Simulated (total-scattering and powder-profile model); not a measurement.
# Cs₂InSbBr₆: one structure, two pair distribution functions

Cs₂InSbBr₆ in the cubic space group Fm3̄m, with a = 11.835 Å (computed by DFT). Both functions were computed from this structure, cut at Q = 25 Å⁻¹.

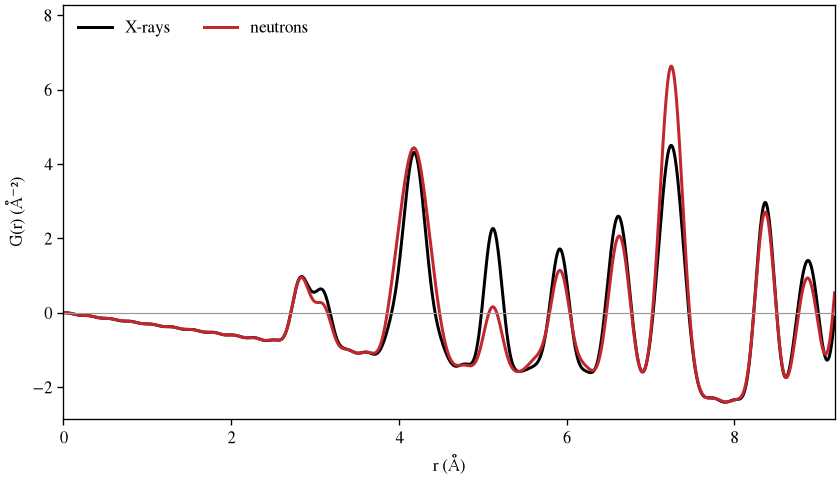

Every pair of atoms contributes at the same distance to both curves, but not with the same weight, since it counts by the product of what both atoms scatter. Cs–In pairs, nearest at 5.12 Å, have a weight of 1.53 with X-rays and 0.59 with neutrons (1 would be a pair of average scatterers). X-rays weigh atoms by their electrons (Cs 55, Sb 51, In 49 and Br 35), neutrons by nuclear scattering lengths (Cs 5.4 fm, Sb 5.6 fm, In 4.1 fm and Br 6.8 fm). Whether Cs₂InSbBr₆ takes this structure at room conditions isn't tested here.
